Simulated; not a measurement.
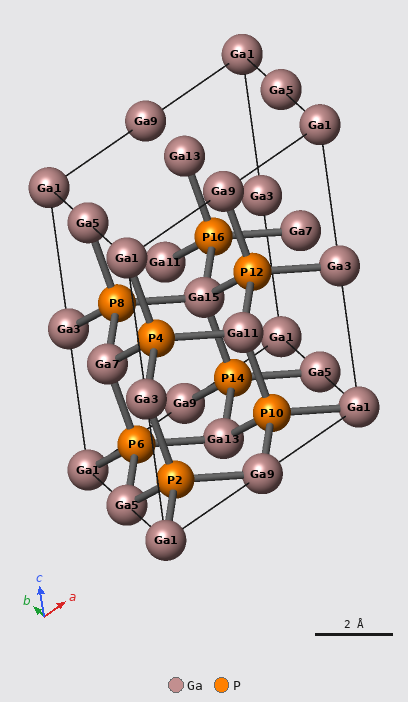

The starting structure (ball-and-stick view of the cell of the calculation, seen slightly off an axis; atoms are numbered from 1 in the order of the input). An atom can appear more than once, as a periodic image. Near neighbours in the periodic cell (some may lie outside the picture): Ga has 4 P at 2.36 Å; P has 4 Ga at 2.36 Å.

**GaP: molecular dynamics (part 1 of 2)**

GaP (F-43m, 16 atoms in the cell), computed with DFT, PBE, plane waves, PAW, no spin polarisation.

The structure derives from an entry of the Crystallography Open Database. The geometry comes from this level: r2SCAN. It belongs to a series of runs on one base structure; here: NVT, Langevin thermostat at 1700 K. Figures and captions count atoms from 1; the log counts them from 0 in places.

Output:
```
Warning: md: disabling space-group detection — thermal motion breaks the input geometry's symmetry, so no spatial operation reduces the k-mesh or symmetrises the density; time reversal is kept, so that k and −k are solved as one point where they differ and the mesh holds both, and exact exchange and, on two spinor components, a DFT+U term hold to it where the run has them: on two components no moment then forms, and a state that bears one, which a typed moment (crystal.atoms[].spin; refused beside efield: under a hybrid functional) reaches, can lie lower, under hf by electronvolts; crystal.symmetry.detect: false (a key that needs symmetry detection or time reversal refuses this as the deck is read) with time_reversal: false beside it drops time reversal too
band count auto-derived: 90 (N_el = 144.0; filled up to band 72; 88 by the electrons, moments and atoms)
Engine: dft, aarch64-unknown-linux-gnu
Pseudopotentials: kind: paw
Pseudopotential: Ga, paw, valence charge 13, recommended cutoff 420 eV (normal), Ga.paw
Pseudopotential: P, paw, valence charge 5, recommended cutoff 420 eV (normal), P.paw
Functional definition: PBE
  parameter kappa = 0.804
  parameter beta = 0.06672455060314922
  exchange = pbe_x(kappa = kappa, mu = beta*pi^2/3)
  correlation = pbe_c(beta = beta)
Crystal: 16 atoms, lattice volume = 323.903 Å³
Basis set: ecut = 420 eV, 6303 PW (Γ), exchange–correlation on 108×108×108 points (8 copies of the dense FFT grid, shifted against one another)
Bands: 90, of which v1, the nominal top of the filled ones, is band 72 counted from 1 (71 counted from 0)
Symmetry: 1 space group operations
k-points: 8
Non-local potential: Ga, projectors of the file, l = 0: 2, l = 1: 2, l = 2: 3, l = 3: 1
Non-local potential: P, projectors of the file, l = 0: 2, l = 1: 2, l = 2: 2
PAW form: soft (Blöchl's): semilocal exchange-correlation on the pseudo side does not see the compensation charge
PAW one-centre angular grid: Ga, 590 points (default); XC on 64 Gauss nodes
PAW one-centre angular grid: P, 110 points (default); XC on 64 Gauss nodes
Initial density: superposition of atomic densities (neutral atoms: chi_scale 0, normalization atom), corrected by the library's trained network
Initial wavefunctions: pseudopotential atomic-orbital guess
Functional: x = pbe(κ = 0.804, μ = 0.2195149727645171), c = pbe(β = 0.06672455060314922)
SCF iter   1: F=—  HF=-36315.281306 eV  |F-HF|=—  |Δ(HF+E_count)|=         —  Δρ=1.64e-3  dr2=5.23e-3  ethr=1.77e-3  ⟨swp⟩=7.0  Hψ=3025  notcnv=0
preconditioner: auto → Resta (q_TF=auto, 2.384 Å⁻¹)  ε∞=4.1  [insulator: Δε(μ)=1.644 eV  Ē_g=14.164 eV  σ=0.146 eV  W_gap=0.99  n_scr=64 (ndim 8)  ℏωp=24.8 eV  f_vac=0.011  D(μ)=0.06/eV (n_scr^D=0)  ε∞_Penn≈4.1]
SCF iter   2: F=—  HF=-36315.267449 eV  |F-HF|=—  |Δ(HF+E_count)|=   1.39e-2  Δρ=7.07e-4  dr2=1.86e-3  ethr=3.63e-6  ⟨swp⟩=2.9  Hψ=1531  notcnv=0
SCF iter   3: F=—  HF=-36315.266875 eV  |F-HF|=—  |Δ(HF+E_count)|=   5.74e-4  Δρ=3.20e-4  dr2=3.19e-4  ethr=1.29e-6  ⟨swp⟩=2.0  Hψ=1303  notcnv=0
SCF iter   4: F=—  HF=-36315.266975 eV  |F-HF|=—  |Δ(HF+E_count)|=   1.01e-4  Δρ=1.44e-4  dr2=5.26e-5  ethr=2.21e-7  ⟨swp⟩=2.0  Hψ=933  notcnv=0
SCF iter   5: F=—  HF=-36315.267007 eV  |F-HF|=—  |Δ(HF+E_count)|=   3.20e-5  Δρ=4.18e-5  dr2=5.26e-6  ethr=3.65e-8  ⟨swp⟩=3.0  Hψ=1498  notcnv=0
SCF iter   6: F=—  HF=-36315.266959 eV  |F-HF|=—  |Δ(HF+E_count)|=   4.84e-5  Δρ=1.29e-5  dr2=4.35e-7  ethr=3.65e-9  ⟨swp⟩=2.0  Hψ=988  notcnv=0
SCF iter   7: F=-36315.266959 eV  HF=-36315.266959 eV  |F-HF|=2.78e-9  |Δ(HF+E_count)|=   5.24e-8  Δρ=1.30e-6  dr2=4.49e-9  ethr=1.11e-11  ⟨swp⟩=3.9  Hψ=3187  notcnv=0
SCF 1 converged in 7 iterations: F = -36315.266959 eV  dr2 = 4.49e-9
  greatest PAW one-centre occupation: 0.994 electrons in one spin orbital (limit 2), on the Ga atom at site 10 (counted from 0), in its partial waves of l = 2
md step     0: t =     0.00 fs  T =  1593.8 K  F+E_penalty+E_count = -36315.26695905 eV  E_kin = 3.296130 eV  (7 SCF iters)
Initial density: handed on by an earlier stage of this run
Initial wavefunctions: those handed on with the density
iter 1 solved again at ethr=3.21e-6 eV; its pass at ethr=3.10e-3 eV (dr2=4.62e-3 eV) is discarded
SCF iter   1: F=—  HF=-36315.245740 eV  |F-HF|=—  |Δ(HF+E_count)|=         —  Δρ=1.45e-3  dr2=4.71e-3  ethr=3.21e-6  ⟨swp⟩=2.5  Hψ=3906  notcnv=0
preconditioner: auto → Resta (q_TF=auto, 2.384 Å⁻¹)  ε∞=4.1  [insulator: Δε(μ)=1.557 eV  Ē_g=14.169 eV  σ=0.146 eV  W_gap=0.99  n_scr=64 (ndim 8)  ℏωp=24.8 eV  f_vac=0.013  D(μ)=0.07/eV (n_scr^D=0)  ε∞_Penn≈4.1]
SCF iter   2: F=—  HF=-36315.245064 eV  |F-HF|=—  |Δ(HF+E_count)|=   6.76e-4  Δρ=7.69e-4  dr2=1.29e-3  ethr=3.21e-6  ⟨swp⟩=1.1  Hψ=722  notcnv=0
SCF iter   3: F=—  HF=-36315.244948 eV  |F-HF|=—  |Δ(HF+E_count)|=   1.16e-4  Δρ=9.66e-5  dr2=3.16e-5  ethr=8.93e-7  ⟨swp⟩=2.6  Hψ=1204  notcnv=0
SCF iter   4: F=—  HF=-36315.244958 eV  |F-HF|=—  |Δ(HF+E_count)|=   1.04e-5  Δρ=5.79e-5  dr2=8.17e-6  ethr=2.19e-8  ⟨swp⟩=2.0  Hψ=1319  notcnv=0
SCF iter   5: F=—  HF=-36315.244914 eV  |F-HF|=—  |Δ(HF+E_count)|=   4.36e-5  Δρ=1.39e-5  dr2=7.79e-7  ethr=5.68e-9  ⟨swp⟩=2.0  Hψ=1302  notcnv=0
SCF iter   6: F=—  HF=-36315.244915 eV  |F-HF|=—  |Δ(HF+E_count)|=   5.02e-7  Δρ=5.08e-6  dr2=1.07e-7  ethr=5.41e-10  ⟨swp⟩=2.0  Hψ=1302  notcnv=0
SCF iter   7: F=-36315.244915 eV  HF=-36315.244915 eV  |F-HF|=2.35e-9  |Δ(HF+E_count)|=   1.17e-7  Δρ=1.05e-6  dr2=6.24e-9  ethr=1.11e-11  ⟨swp⟩=5.0  Hψ=2614  notcnv=0
SCF 2 converged in 7 iterations: F = -36315.244915 eV  dr2 = 6.24e-9
  greatest PAW one-centre occupation: 0.994 electrons in one spin orbital (limit 2), on the Ga atom at site 6 (counted from 0), in its partial waves of l = 2
md step     1: t =     1.50 fs  T =  1479.1 K  F+E_penalty+E_count = -36315.24491495 eV  E_kin = 3.059084 eV  (7 SCF iters)
[... from here on the SCF iterations and repeated set-up lines of each step are left out, up to the last step ...]
SCF 3 converged in 7 iterations: F = -36315.182529 eV  dr2 = 5.65e-9
md step     2: t =     3.00 fs  T =  1333.0 K  F+E_penalty+E_count = -36315.18252908 eV  E_kin = 2.756861 eV  (7 SCF iters)
SCF 4 converged in 7 iterations: F = -36315.084121 eV  dr2 = 5.14e-9
md step     3: t =     4.50 fs  T =  1242.7 K  F+E_penalty+E_count = -36315.08412130 eV  E_kin = 2.570090 eV  (7 SCF iters)
SCF 5 converged in 7 iterations: F = -36314.951504 eV  dr2 = 5.46e-9
md step     4: t =     6.00 fs  T =  1213.1 K  F+E_penalty+E_count = -36314.95150377 eV  E_kin = 2.508979 eV  (7 SCF iters)
SCF 6 converged in 6 iterations: F = -36314.788145 eV  dr2 = 1.28e-9
md step     5: t =     7.50 fs  T =  1206.0 K  F+E_penalty+E_count = -36314.78814531 eV  E_kin = 2.494165 eV  (6 SCF iters)
SCF 7 converged in 5 iterations: F = -36314.603368 eV  dr2 = 1.38e-8
md step     6: t =     9.00 fs  T =  1106.5 K  F+E_penalty+E_count = -36314.60336815 eV  E_kin = 2.288376 eV  (5 SCF iters)
SCF 8 converged in 5 iterations: F = -36314.409379 eV  dr2 = 1.34e-8
md step     7: t =    10.50 fs  T =   953.6 K  F+E_penalty+E_count = -36314.40937907 eV  E_kin = 1.972145 eV  (5 SCF iters)
SCF 9 converged in 6 iterations: F = -36314.209663 eV  dr2 = 2.57e-9
md step     8: t =    12.00 fs  T =   912.8 K  F+E_penalty+E_count = -36314.20966323 eV  E_kin = 1.887788 eV  (6 SCF iters)
SCF 10 converged in 6 iterations: F = -36314.013779 eV  dr2 = 2.40e-9
md step     9: t =    13.50 fs  T =   789.3 K  F+E_penalty+E_count = -36314.01377874 eV  E_kin = 1.632344 eV  (6 SCF iters)
SCF 11 converged in 7 iterations: F = -36313.831816 eV  dr2 = 5.38e-9
md step    10: t =    15.00 fs  T =   799.2 K  F+E_penalty+E_count = -36313.83181603 eV  E_kin = 1.652881 eV  (7 SCF iters)
SCF 12 converged in 5 iterations: F = -36313.659735 eV  dr2 = 1.55e-8
md step    11: t =    16.50 fs  T =   795.8 K  F+E_penalty+E_count = -36313.65973537 eV  E_kin = 1.645829 eV  (5 SCF iters)
SCF 13 converged in 5 iterations: F = -36313.509587 eV  dr2 = 1.09e-8
md step    12: t =    18.00 fs  T =   728.3 K  F+E_penalty+E_count = -36313.50958703 eV  E_kin = 1.506185 eV  (5 SCF iters)
SCF 14 converged in 6 iterations: F = -36313.388492 eV  dr2 = 6.93e-9
md step    13: t =    19.50 fs  T =   745.9 K  F+E_penalty+E_count = -36313.38849150 eV  E_kin = 1.542557 eV  (6 SCF iters)
SCF 15 converged in 5 iterations: F = -36313.285811 eV  dr2 = 1.25e-8
md step    14: t =    21.00 fs  T =   720.7 K  F+E_penalty+E_count = -36313.28581067 eV  E_kin = 1.490502 eV  (5 SCF iters)
SCF 16 converged in 5 iterations: F = -36313.187731 eV  dr2 = 1.37e-8
md step    15: t =    22.50 fs  T =   707.0 K  F+E_penalty+E_count = -36313.18773086 eV  E_kin = 1.462269 eV  (5 SCF iters)
SCF 17 converged in 5 iterations: F = -36313.097408 eV  dr2 = 9.76e-9
md step    16: t =    24.00 fs  T =   661.4 K  F+E_penalty+E_count = -36313.09740776 eV  E_kin = 1.367795 eV  (5 SCF iters)
SCF 18 converged in 6 iterations: F = -36313.025765 eV  dr2 = 3.49e-9
md step    17: t =    25.50 fs  T =   688.1 K  F+E_penalty+E_count = -36313.02576485 eV  E_kin = 1.423030 eV  (6 SCF iters)
SCF 19 converged in 5 iterations: F = -36312.969762 eV  dr2 = 1.59e-8
md step    18: t =    27.00 fs  T =   768.0 K  F+E_penalty+E_count = -36312.96976169 eV  E_kin = 1.588340 eV  (5 SCF iters)
SCF 20 converged in 6 iterations: F = -36312.939969 eV  dr2 = 3.15e-9
md step    19: t =    28.50 fs  T =   754.2 K  F+E_penalty+E_count = -36312.93996875 eV  E_kin = 1.559802 eV  (6 SCF iters)
SCF 21 converged in 7 iterations: F = -36312.937607 eV  dr2 = 2.54e-9
md step    20: t =    30.00 fs  T =   742.1 K  F+E_penalty+E_count = -36312.93760659 eV  E_kin = 1.534859 eV  (7 SCF iters)
SCF 22 converged in 6 iterations: F = -36312.948323 eV  dr2 = 1.88e-9
md step    21: t =    31.50 fs  T =   753.9 K  F+E_penalty+E_count = -36312.94832274 eV  E_kin = 1.559249 eV  (6 SCF iters)
SCF 23 converged in 5 iterations: F = -36312.962232 eV  dr2 = 1.16e-8
md step    22: t =    33.00 fs  T =   726.4 K  F+E_penalty+E_count = -36312.96223204 eV  E_kin = 1.502366 eV  (5 SCF iters)
SCF 24 converged in 5 iterations: F = -36312.985081 eV  dr2 = 8.93e-9
md step    23: t =    34.50 fs  T =   696.2 K  F+E_penalty+E_count = -36312.98508128 eV  E_kin = 1.439869 eV  (5 SCF iters)
SCF 25 converged in 5 iterations: F = -36313.032488 eV  dr2 = 1.28e-8
md step    24: t =    36.00 fs  T =   804.2 K  F+E_penalty+E_count = -36313.03248750 eV  E_kin = 1.663140 eV  (5 SCF iters)
SCF 26 converged in 6 iterations: F = -36313.109880 eV  dr2 = 1.87e-9
md step    25: t =    37.50 fs  T =  1014.4 K  F+E_penalty+E_count = -36313.10987990 eV  E_kin = 2.097877 eV  (6 SCF iters)
SCF 27 converged in 6 iterations: F = -36313.221543 eV  dr2 = 2.24e-9
md step    26: t =    39.00 fs  T =  1188.5 K  F+E_penalty+E_count = -36313.22154293 eV  E_kin = 2.458034 eV  (6 SCF iters)
SCF 28 converged in 5 iterations: F = -36313.358334 eV  dr2 = 1.26e-8
md step    27: t =    40.50 fs  T =  1247.5 K  F+E_penalty+E_count = -36313.35833447 eV  E_kin = 2.580039 eV  (5 SCF iters)
SCF 29 converged in 5 iterations: F = -36313.491122 eV  dr2 = 1.56e-8
md step    28: t =    42.00 fs  T =  1301.7 K  F+E_penalty+E_count = -36313.49112200 eV  E_kin = 2.692225 eV  (5 SCF iters)
SCF 30 converged in 6 iterations: F = -36313.606292 eV  dr2 = 2.61e-9
md step    29: t =    43.50 fs  T =  1270.2 K  F+E_penalty+E_count = -36313.60629202 eV  E_kin = 2.626966 eV  (6 SCF iters)
iter 1 solved again at ethr=2.57e-6 eV; its pass at ethr=3.10e-3 eV (dr2=3.69e-3 eV) is discarded
SCF iter   1: F=—  HF=-36313.711490 eV  |F-HF|=—  |Δ(HF+E_count)|=         —  Δρ=1.30e-3  dr2=3.57e-3  ethr=2.57e-6  ⟨swp⟩=2.0  Hψ=4140  notcnv=0
preconditioner: auto → Resta (q_TF=auto, 2.384 Å⁻¹)  ε∞=4.1  [insulator: Δε(μ)=0.857 eV  Ē_g=14.123 eV  σ=0.146 eV  W_gap=0.89  n_scr=64 (ndim 8)  ℏωp=24.8 eV  f_vac=0.010  D(μ)=0.28/eV (n_scr^D=0)  ε∞_Penn≈4.1]
SCF iter   2: F=—  HF=-36313.710970 eV  |F-HF|=—  |Δ(HF+E_count)|=   5.20e-4  Δρ=6.84e-4  dr2=9.38e-4  ethr=2.48e-6  ⟨swp⟩=1.1  Hψ=721  notcnv=0
SCF iter   3: F=—  HF=-36313.710923 eV  |F-HF|=—  |Δ(HF+E_count)|=   4.70e-5  Δρ=9.72e-5  dr2=3.18e-5  ethr=6.51e-7  ⟨swp⟩=2.1  Hψ=1125  notcnv=0
SCF iter   4: F=—  HF=-36313.710923 eV  |F-HF|=—  |Δ(HF+E_count)|=   7.32e-7  Δρ=5.83e-5  dr2=8.02e-6  ethr=2.21e-8  ⟨swp⟩=2.0  Hψ=1334  notcnv=0
SCF iter   5: F=—  HF=-36313.710880 eV  |F-HF|=—  |Δ(HF+E_count)|=   4.27e-5  Δρ=1.36e-5  dr2=1.03e-6  ethr=5.57e-9  ⟨swp⟩=2.0  Hψ=1296  notcnv=0
SCF iter   6: F=—  HF=-36313.710880 eV  |F-HF|=—  |Δ(HF+E_count)|=   1.23e-7  Δρ=5.34e-6  dr2=1.36e-7  ethr=7.17e-10  ⟨swp⟩=2.0  Hψ=1320  notcnv=0
SCF iter   7: F=—  HF=-36313.710880 eV  |F-HF|=—  |Δ(HF+E_count)|=   1.05e-7  Δρ=1.76e-6  dr2=1.85e-8  ethr=9.43e-11  ⟨swp⟩=3.5  Hψ=1536  notcnv=0
SCF iter   8: F=-36313.710880 eV  HF=-36313.710880 eV  |F-HF|=1.82e-9  |Δ(HF+E_count)|=   8.37e-9  Δρ=7.21e-7  dr2=1.80e-9  ethr=1.11e-11  ⟨swp⟩=5.0  Hψ=2476  notcnv=0
SCF 31 converged in 8 iterations: F = -36313.710880 eV  dr2 = 1.80e-9
  greatest PAW one-centre occupation: 0.994 electrons in one spin orbital (limit 2), on the Ga atom at site 4 (counted from 0), in its partial waves of l = 2
md step    30: t =    45.00 fs  T =  1224.2 K  F+E_penalty+E_count = -36313.71088028 eV  E_kin = 2.531837 eV  (8 SCF iters)
```

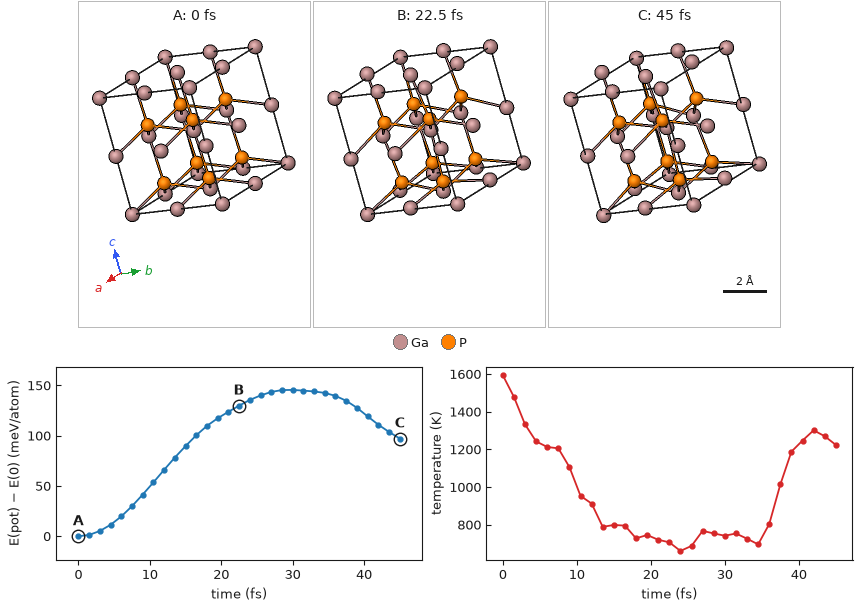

Frames of the molecular dynamics (ball-and-stick, reduced simulation cell, seen slightly off an axis) above the curves, on which the letters mark them. The trajectory kept here has 31 frames over 45 fs. The temperature starts at 1594 K, ranges from 661 to 1594 K and averages 909 K over the second half. The potential energy ends 97.3 meV/atom above its first value. With the common drift removed, the root-mean-square displacement is 0.18 Å, and Ga7 has moved furthest (0.31 Å).

```
SCF converged after 8 iterations
Free energy (F): -36313.710880 eV
Harris-Foulkes:  -36313.710880 eV  (|F-HF|=1.82e-9)
Internal energy: -36313.682021 eV  (E = F + TS)
E sigma→0 (E₀):  -36313.696451 eV
Entropy (-TS):   -0.028859 eV (-1.804 meV/atom)
Fermi energy:    7.761194 eV
--- Per-component energies (eV) ---
  E_band       = -468.859380
  E_kinetic    = 1495.206245
  E_local      = -17651.821806  (includes V_loc(G=0)·N_el)
  E_nonlocal   = 3672.096439
  E_hartree    = 8161.227846
  E_xc         = -1047.007717
  E_vxc        = -953.202299  (∫ρ·V_xc dr)
  E_paw        = -20468.037939  (= ΣΔE_a)
  E_vpaw       = -3353.589577  (= ΣTr[D̂ρ^β])
  E_aug_tail   = -0.000905  (compensation charges beyond the density's cutoff)
  E_ewald      = -10475.344184
  E_smearing   = -0.028859  (= −TS)
  E_closure    = -0.000000  (closes the sum)
  Σ components = -36313.710880   (vs F -36313.710880, Δ=0.00e0)
--- Forces (eV/Å), atoms counted from 1 ---
  atom   1  Ga     0.52717166     0.86539688    -0.26311325
  atom   2  P     -1.24121840    -0.10866869    -1.07649924
  atom   3  Ga     1.50398632     0.65633208    -0.07032525
  atom   4  P     -1.14722914    -0.94929968     0.58018003
  atom   5  Ga     1.11027591    -0.30187701     2.22421832
  atom   6  P     -0.23292437    -0.16394118    -1.07446017
  atom   7  Ga     0.45309856    -0.61203892    -0.65802759
  atom   8  P     -0.01434475     0.03021661    -0.47989711
  atom   9  Ga    -1.52194463    -1.22861704     0.49559122
  atom  10  P     -0.38351245     0.18565524     1.27492324
  atom  11  Ga     1.09681116    -0.19702657    -1.03944382
  atom  12  P      1.23283108     0.73778957     1.01916382
  atom  13  Ga     1.57444244     0.45837755    -0.26496380
  atom  14  P      0.35290246     0.22255617    -1.70386492
  atom  15  Ga    -1.81054071     0.08611935    -0.08276691
  atom  16  P     -1.49980694     0.31902605     1.11928066
  max |Σ_I F_I| component: 4.78e-6 eV/Å
--- MD trajectory: 30 steps, t = 0.0 → 45.0 fs ---
  final state: T = 1224.2 K   F+E_penalty+E_count = -36313.71088028 eV   E_kin = 2.531837 eV
```

File md.tsv:
```
# step	time_fs	lagrangian_ev	e_kin_ev	conserved_ev	temperature_k	n_scf	instantaneous_pressure_gpa	pulay_correction_pressure_gpa	volume_ang3	basis_selection	selection_volumetric_strain	selection_max_deviatoric_strain	pulay_correction_read	pulay_correction_kernel_widenings	a_ang	b_ang	c_ang	alpha_deg	beta_deg	gamma_deg	quantum_kinetic_energy_ev	gyration_radius_ang	target_temperature_k	e_deformation_potential
0	0.000000	-3.6315266959e4	3.2961299728e0	nan	1593.7500	7	nan	nan	nan	nan	nan	nan	nan	nan	nan	nan	nan	nan	nan	nan	nan	nan	nan	0.0000000000e0
1	1.500000	-3.6315244915e4	3.0590838941e0	nan	1479.1331	7	nan	nan	nan	nan	nan	nan	nan	nan	nan	nan	nan	nan	nan	nan	nan	nan	nan	0.0000000000e0
2	3.000000	-3.6315182529e4	2.7568606444e0	nan	1333.0016	7	nan	nan	nan	nan	nan	nan	nan	nan	nan	nan	nan	nan	nan	nan	nan	nan	nan	0.0000000000e0
3	4.500000	-3.6315084121e4	2.5700900182e0	nan	1242.6940	7	nan	nan	nan	nan	nan	nan	nan	nan	nan	nan	nan	nan	nan	nan	nan	nan	nan	0.0000000000e0
4	6.000000	-3.6314951504e4	2.5089787995e0	nan	1213.1454	7	nan	nan	nan	nan	nan	nan	nan	nan	nan	nan	nan	nan	nan	nan	nan	nan	nan	0.0000000000e0
5	7.500000	-3.6314788145e4	2.4941647539e0	nan	1205.9825	6	nan	nan	nan	nan	nan	nan	nan	nan	nan	nan	nan	nan	nan	nan	nan	nan	nan	0.0000000000e0
6	9.000000	-3.6314603368e4	2.2883758150e0	nan	1106.4791	5	nan	nan	nan	nan	nan	nan	nan	nan	nan	nan	nan	nan	nan	nan	nan	nan	nan	0.0000000000e0
7	10.500000	-3.6314409379e4	1.9721451494e0	nan	953.5748	5	nan	nan	nan	nan	nan	nan	nan	nan	nan	nan	nan	nan	nan	nan	nan	nan	nan	0.0000000000e0
8	12.000000	-3.6314209663e4	1.8877875060e0	nan	912.7860	6	nan	nan	nan	nan	nan	nan	nan	nan	nan	nan	nan	nan	nan	nan	nan	nan	nan	0.0000000000e0
9	13.500000	-3.6314013779e4	1.6323441315e0	nan	789.2736	6	nan	nan	nan	nan	nan	nan	nan	nan	nan	nan	nan	nan	nan	nan	nan	nan	nan	0.0000000000e0
10	15.000000	-3.6313831816e4	1.6528807720e0	nan	799.2035	7	nan	nan	nan	nan	nan	nan	nan	nan	nan	nan	nan	nan	nan	nan	nan	nan	nan	0.0000000000e0
11	16.500000	-3.6313659735e4	1.6458294845e0	nan	795.7941	5	nan	nan	nan	nan	nan	nan	nan	nan	nan	nan	nan	nan	nan	nan	nan	nan	nan	0.0000000000e0
12	18.000000	-3.6313509587e4	1.5061850314e0	nan	728.2730	5	nan	nan	nan	nan	nan	nan	nan	nan	nan	nan	nan	nan	nan	nan	nan	nan	nan	0.0000000000e0
13	19.500000	-3.6313388492e4	1.5425567730e0	nan	745.8595	6	nan	nan	nan	nan	nan	nan	nan	nan	nan	nan	nan	nan	nan	nan	nan	nan	nan	0.0000000000e0
14	21.000000	-3.6313285811e4	1.4905020885e0	nan	720.6899	5	nan	nan	nan	nan	nan	nan	nan	nan	nan	nan	nan	nan	nan	nan	nan	nan	nan	0.0000000000e0
15	22.500000	-3.6313187731e4	1.4622690418e0	nan	707.0386	5	nan	nan	nan	nan	nan	nan	nan	nan	nan	nan	nan	nan	nan	nan	nan	nan	nan	0.0000000000e0
16	24.000000	-3.6313097408e4	1.3677951792e0	nan	661.3585	5	nan	nan	nan	nan	nan	nan	nan	nan	nan	nan	nan	nan	nan	nan	nan	nan	nan	0.0000000000e0
17	25.500000	-3.6313025765e4	1.4230297320e0	nan	688.0656	6	nan	nan	nan	nan	nan	nan	nan	nan	nan	nan	nan	nan	nan	nan	nan	nan	nan	0.0000000000e0
18	27.000000	-3.6312969762e4	1.5883403064e0	nan	767.9968	5	nan	nan	nan	nan	nan	nan	nan	nan	nan	nan	nan	nan	nan	nan	nan	nan	nan	0.0000000000e0
19	28.500000	-3.6312939969e4	1.5598017621e0	nan	754.1978	6	nan	nan	nan	nan	nan	nan	nan	nan	nan	nan	nan	nan	nan	nan	nan	nan	nan	0.0000000000e0
20	30.000000	-3.6312937607e4	1.5348594939e0	nan	742.1377	7	nan	nan	nan	nan	nan	nan	nan	nan	nan	nan	nan	nan	nan	nan	nan	nan	nan	0.0000000000e0
21	31.500000	-3.6312948323e4	1.5592494804e0	nan	753.9308	6	nan	nan	nan	nan	nan	nan	nan	nan	nan	nan	nan	nan	nan	nan	nan	nan	nan	0.0000000000e0
22	33.000000	-3.6312962232e4	1.5023655377e0	nan	726.4262	5	nan	nan	nan	nan	nan	nan	nan	nan	nan	nan	nan	nan	nan	nan	nan	nan	nan	0.0000000000e0
23	34.500000	-3.6312985081e4	1.4398694496e0	nan	696.2080	5	nan	nan	nan	nan	nan	nan	nan	nan	nan	nan	nan	nan	nan	nan	nan	nan	nan	0.0000000000e0
24	36.000000	-3.6313032488e4	1.6631395385e0	nan	804.1639	5	nan	nan	nan	nan	nan	nan	nan	nan	nan	nan	nan	nan	nan	nan	nan	nan	nan	0.0000000000e0
25	37.500000	-3.6313109880e4	2.0978766650e0	nan	1014.3687	6	nan	nan	nan	nan	nan	nan	nan	nan	nan	nan	nan	nan	nan	nan	nan	nan	nan	0.0000000000e0
26	39.000000	-3.6313221543e4	2.4580342512e0	nan	1188.5126	6	nan	nan	nan	nan	nan	nan	nan	nan	nan	nan	nan	nan	nan	nan	nan	nan	nan	0.0000000000e0
27	40.500000	-3.6313358334e4	2.5800392893e0	nan	1247.5047	5	nan	nan	nan	nan	nan	nan	nan	nan	nan	nan	nan	nan	nan	nan	nan	nan	nan	0.0000000000e0
28	42.000000	-3.6313491122e4	2.6922245009e0	nan	1301.7487	5	nan	nan	nan	nan	nan	nan	nan	nan	nan	nan	nan	nan	nan	nan	nan	nan	nan	0.0000000000e0
```

Time and hardware: the PBE dynamics run behind this (16 atoms in its input) took 90 s (wall time) on 4 threads of Arm Neoverse V2, with a peak memory of 1.1 GiB. Command: `dft run input.yaml --threads 4 --pin off --max-ram 3686MiB --backend cpu --events-out ev --progress --plain --runs-dir out`. The host was shared, so the time is rough. The program was a development build.
